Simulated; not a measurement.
# Formation energy of Cl_F in CaF₂

Cl on an F site (Cl_F) in CaF₂ (Fm3̄m), in a supercell of 81 atoms. The energies are PBEsol results of an electronic-structure code. Formation energies are given with chemical potentials of the pure elements. For F that is the F-rich limit. Other conditions shift all charge states alike, by an amount that depends on the compounds of Cl too. The solid line is the lowest formation energy, dotted lines continue each charge state, and the slope is the charge.

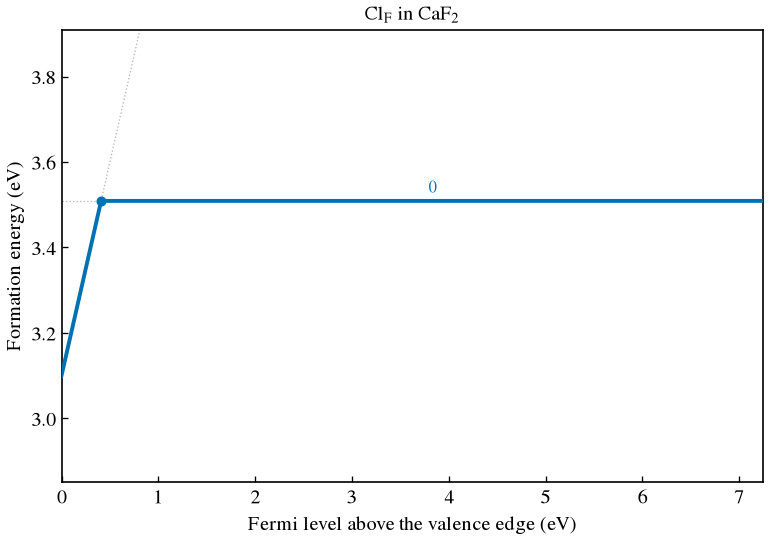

## Exercises

1. Which charge state is the lowest with the Fermi level 2.9 eV above the valence edge, and what does the defect cost there?
2. Where is the level ε(+1/0)?
3. Does it act as a donor or an acceptor when the Fermi level is in the middle of the gap?

## Answers

1. 0, at 3.51 eV.
2. 0.41 eV above the valence edge, which is 6.84 eV below the conduction edge.
3. Neither: it is neutral there.

Charge states from +1 to −1 were run. In charge state −1 carriers would sit in a band of the host, so it is left out. Charged states carry corrections for the periodic images and the potential's zero, of up to 0.35 eV. PBEsol gives a gap of 7.25 eV, probably less than the measured one, and it can misplace deep levels by an eV or more. The chemical potential of Cl is that of the pure element; where a compound with the host's elements holds it more firmly, the true limit is lower, which raises all these energies alike and leaves the levels alone.

Unless a measurement is named, the values are calculated.

Measured cost of this study's runs, whether or not they are used above, all on 4 threads of Arm Neoverse V2, shared host:

| run | level | formula | atoms | charge | k-mesh | cutoff | runs | wall time |
| --- | --- | --- | --- | --- | --- | --- | --- | --- |
| relaxation of atoms | PBEsol, spin-polarised | Ca27ClF53 | 81 | -1 | 1×1×1 | 420 eV | 1 | 3.6 min |
| relaxation of atoms | PBEsol | Ca27ClF53 | 81 | 0 | 1×1×1 | 420 eV | 1 | 97 s |
| relaxation of atoms | PBEsol, spin-polarised | Ca27ClF53 | 81 | +1 | 1×1×1 | 420 eV | 1 | 9.4 min |
| relaxation of atoms | PBEsol | CaF2 | 81 | 0 | 1×1×1 | 420 eV | 1 | 25 s |
| SCF and bands | PBEsol | CaF2 | 3 | 0 | 9×9×9 | 420 eV | 2 | 0.9 to 0.91 s each |
| SCF and fields at the nuclei, from a saved state | PBEsol, spin-polarised | Ca27ClF53 | 81 | -1 | 2×2×2 | 420 eV | 1 | 6 min |
| SCF, from a saved state | PBEsol | Ca27ClF53 | 81 | 0 | 2×2×2 | 420 eV | 3 | 2.4 to 2.5 min each |
| SCF and fields at the nuclei, from a saved state | PBEsol, spin-polarised | Ca27ClF53 | 81 | +1 | 2×2×2 | 420 eV | 1 | 6.2 min |
| SCF | PBEsol | CaF2 | 81 | 0 | 2×2×2 | 420 eV | 1 | 44 s |
| place-levels (post-processing) | PBEsol | Ca27ClF53 | 81 | 0 | – | – | 1 | 0.42 s |

Each time is that of one step. Some steps read the files of earlier runs, which need not all be listed here.
